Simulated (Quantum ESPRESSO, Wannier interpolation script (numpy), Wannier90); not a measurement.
# Turning the moments of CoO, part 2 of 2

Aim: see how the Hall vector of CoO follows the direction of the moments.

Quantum ESPRESSO and Wannier90; PBE, plane waves, spinors with spin–orbit coupling; Wannier interpolation.

So far. Step 6 (Interpolation on dense meshes): On the meshes from coarse to fine the spin Hall component z:xy at 200 K reads -472, -471 and -472 (hbar/e) S/cm. The last step changes it by under 1 %, so at the Fermi energy the sum has settled for this model. Step 7 (SCF on spinors, Quantum ESPRESSO): The run ends ferromagnetic, in the typed pattern.

## (9) Interpolation on dense meshes

Level of this step: Wannier interpolation of PBE plane-wave DFT on spinors with spin-orbit coupling, PseudoDojo norm-conserving fully relativistic potentials; rigid bands, intrinsic parts; majority spin along the axis (Wannier interpolation script (numpy)).

The same sums are made on Wannier90's model.

Input file berry.in:

```
seed = w
model = wannier90
reduce_mesh = true
fermi_energy = 14.13777
temperature = 200
threads = 4
electrons = 15
moments = 1.456 1.456 1.456  0.198 0.198 0.198
meshes = 42 42 42  84 84 84  126 126 126
outer_window = -6.28 35.36
frozen_window = -6.28 17.14
broadening = 0.05
plane = -0.0 -0.5 -0.5  0 1 0  0 0 1
plane_points = 61
node_window = 0.2
node_mesh = 14
```

Started as:

```console
> python berry.py berry.in
```

Output:

```text
Wannier interpolation of Berry-phase quantities

 bands 32, functions 20, k-points 216 (6 6 6), neighbours 8
 states in the outer window: 26 to 30; frozen: 18 to 20
 subspace: Omega_I = 11.8217 A^2 [...]; least singular value of the projections 3.54e-01; [...]; share on the trial orbitals 0.9914
 total spread 14.8388 A^2
   n      centre (A)                     spread (A^2)
   1    0.0000    0.0000    0.0000     1.9639
   2    0.0000    0.0000    0.0000     1.9716
   3    0.0000    0.0000    0.0000     0.4567
   4    0.0000    0.0000    0.0000     0.4896
   5    0.0000    0.0000    0.0000     0.4993
   6    0.0000    0.0000    0.0000     0.5306
[...]
sums are averaged over 12 operations of the point group (6 with time reversal)
 Fermi level of the model for 15 electrons at 200 K: 14.1412 eV (+3 meV from the typed one)
 model ready after 12 s

 anomalous Hall conductivity at the Fermi level (S/cm)
   mesh            T = 0: yz          zx          xy    |  T: yz          zx          xy       seconds   points summed
   42   42   42       -447.8      -447.8      -447.8  |      -437.9      -437.9      -437.9      18.6     74088
   84   84   84       -383.7      -383.7      -383.7  |      -407.9      -407.9      -407.9      16.8     62208
  126  126  126       -387.7      -387.7      -387.7  |      -432.4      -432.4      -432.4      43.9    192456
 mesh 42 42 42: spin Hall z:xy x:yz y:zx    -123.4    -123.4    -123.4; orbital   -1076.7   -1076.7   -1076.7; Nernst   1.366   1.366   1.366
 mesh 84 84 84: spin Hall z:xy x:yz y:zx    -123.3    -123.3    -123.3; orbital   -1076.7   -1076.7   -1076.7; Nernst   0.662   0.662   0.662
 mesh 126 126 126: spin Hall z:xy x:yz y:zx    -123.3    -123.3    -123.3; orbital   -1076.7   -1076.7   -1076.7; Nernst   1.367   1.367   1.367
 largest part removed by the averaging on the shifted mesh 42 42 42 (noise of model and mesh): ahc 4, shc 0, ohc 2

 at the Fermi level, T = 200 K: states below 15.000, density of states 3.325 /eV a cell
 anomalous Nernst conductivity yz zx xy (A/(m K)):     1.367     1.367     1.367
 plasma energies xx yy zz (eV):    2.208    2.208    2.208
 spin moment of the model (muB):    1.727    1.727    1.727
 orbital moment about the atoms (muB):   0.1178   0.1178   0.1178
 spin Hall conductivity ((hbar/e) S/cm); rows current, columns field
   x         0.0     -147.4      147.4
           140.6       -1.0     -123.3
          -140.6      123.3        1.0
   y         1.0     -140.6      123.3
           147.4        0.0     -147.4
          -123.3      140.6       -1.0
   z        -1.0     -123.3      140.6
           123.3        1.0     -140.6
          -147.4      147.4        0.0
 orbital (atom-centred) Hall conductivity ((hbar/e) S/cm); rows current, columns field
   x         0.0     -109.7      109.7
            52.9      -23.7    -1076.7
           -52.9     1076.7       23.7
   y        23.7      -52.9     1076.7
           109.7        0.0     -109.7
         -1076.7       52.9      -23.7
   z       -23.7    -1076.7       52.9
          1076.7       23.7      -52.9
          -109.7      109.7        0.0
[...]
curvature map on 61 x 61 points: largest |Omega| x y z (A^2)       45.6       73.8       73.8

 touching points of neighbouring bands within 0.2 eV: 27 found (5 s; the search isn't exhaustive)
    k (fractional)              lower band  E-EF (eV)  Chern number
   0.0152   0.0152   0.0152       17       0.054 line or unresolved
  -0.4219  -0.4219  -0.4219       13      -0.157 line or unresolved
  -0.4618   0.0209   0.0209       14      -0.043 line or unresolved
   0.0209  -0.4618   0.0209       14      -0.043 line or unresolved
   0.0209   0.0209  -0.4618       14      -0.043 line or unresolved
   0.4343  -0.3972  -0.3972       14      -0.182       +1
  -0.3972   0.4343  -0.3972       14      -0.182       +1
  -0.3972  -0.3972   0.4343       14      -0.182 line or unresolved
   0.4247   0.4247   0.4187       13      -0.157 line or unresolved
   0.4618  -0.0209  -0.0209       14      -0.043 line or unresolved
  -0.0209   0.4618  -0.0209       14      -0.043 line or unresolved
  -0.0209  -0.0209   0.4618       14      -0.043 line or unresolved
   0.1134   0.0337  -0.4408       14      -0.125 line or unresolved
   0.0337   0.1134  -0.4408       14      -0.125 line or unresolved
  -0.4408   0.0337   0.1134       14      -0.125 line or unresolved
  -0.4408   0.1134   0.0337       14      -0.125 line or unresolved
   0.1134  -0.4408   0.0337       14      -0.125 line or unresolved
   0.0337  -0.4408   0.1134       14      -0.125 line or unresolved
  -0.4808  -0.4323  -0.4808       13      -0.131       +1
  -0.4808  -0.4808  -0.4323       13      -0.131       +1
  -0.4323  -0.4808  -0.4808       13      -0.131       +1
  -0.2447  -0.4914  -0.2447       15      -0.005 line or unresolved
  -0.2447  -0.2447  -0.4914       15      -0.005 line or unresolved
  -0.4914  -0.2447  -0.2447       15      -0.005 line or unresolved
   0.4914   0.2447   0.2447       15      -0.005 line or unresolved
   0.2447   0.4914   0.2447       15      -0.005 line or unresolved
   0.2447   0.2447   0.4914       15      -0.005 line or unresolved

 done after 100 s
```

Wall time 1.7 min (4 threads of Intel Xeon Platinum 8488C (Sapphire Rapids), shared host); peak memory 0.36 GiB; 6.1 min of CPU time.

The model follows the run's bands within 1.5 eV of the Fermi energy to 7.8 meV r.m.s. and 112 meV at worst, inside the 50 and 400 meV that were set as limits.

On the meshes from coarse to fine the Hall conductivity along the spin axis at 200 K reads -758, -706 and -749 S/cm. The last step changes it by about 6 %.

T = 200 K, mesh [126, 126, 126]. Table of anomalous Hall conductivity, yz = zx = xy by shift of the Fermi energy, zero at the neutral filling:

```csv
shift of the Fermi energy (eV),"anomalous Hall conductivity, yz = zx = xy (S/cm)"
-1.4,7.00
-1.2,-5.90
-1.0,63.3
-0.8,3.2
-0.6,-0.600
-0.4,19
-0.2,-131
0.0,-432
0.2,-13.7
0.4,24.4
0.6,47.1
0.8,41.4
1.0,58.6
1.2,44.7
1.4,29.9
```

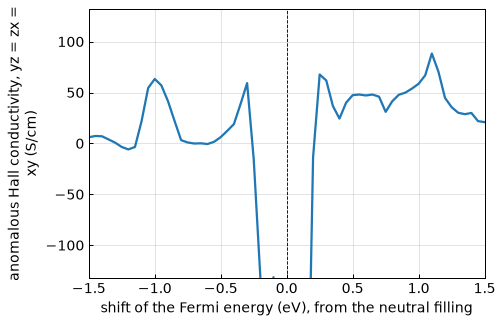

Anomalous Hall conductivity, yz = zx = xy against shift of the Fermi energy.

## (10) Side by side

| run | Hall conductivity along the spin axis (S/cm) | miss along the path near the Fermi energy, r.m.s. (eV) | Hall vector (S/cm) |
| --- | --- | --- | --- |
| spin along (0.00, 0.00, 1.00) | -942 | 0.0078 | (0, 0, -942) |
| spin along (0.58, 0.58, 0.58) | -749 | 0.0078 | (-432, -432, -432) |

## (11) Summary of results

```yaml
hall_conductivity_along_the_spin_axis_spin_along_0p00_0p00_1p00: -942 S/cm
hall_conductivity_along_the_spin_axis_spin_along_0p58_0p58_0p58: -749 S/cm
```

What this shows: The part along the spin axis is -942 and -749 S/cm for the axes in turn, a spread of 20 % of the largest, against a last mesh step of up to 42 S/cm. The free energies of the axes agree within 0.05 meV a cell, too close to name an easy axis. Only the intrinsic part is computed; wherever there are carriers, scattering adds side-jump and skew parts of either sign. The typed magnetic state was kept; it was not shown to be the lowest, and a real sample may order otherwise. Without a Hubbard U, semilocal functionals describe the d shells of such compounds poorly.

[Logs and program files are shortened in this print: banners, set-up blocks, solver, clock and traceback lines can be left out without a mark of their own.]

[Logs are printed without paths, hosts, clocks, repeated set-up lines and the standing remarks that a program may print on its own settings, such as how far it seeks lower states.]

[Hosts, paths, dates, database ids (printed as entryN), source tags and the programs' standing remarks are cut or masked in the printed files.]

[Where a cell is said to come from a database of computed structures, the database is the Materials Project.]

[Lattice constants of own cells that a recipe calls measured were typed without a cited source.]

[This study's Quantum ESPRESSO runs used version 7.5.]
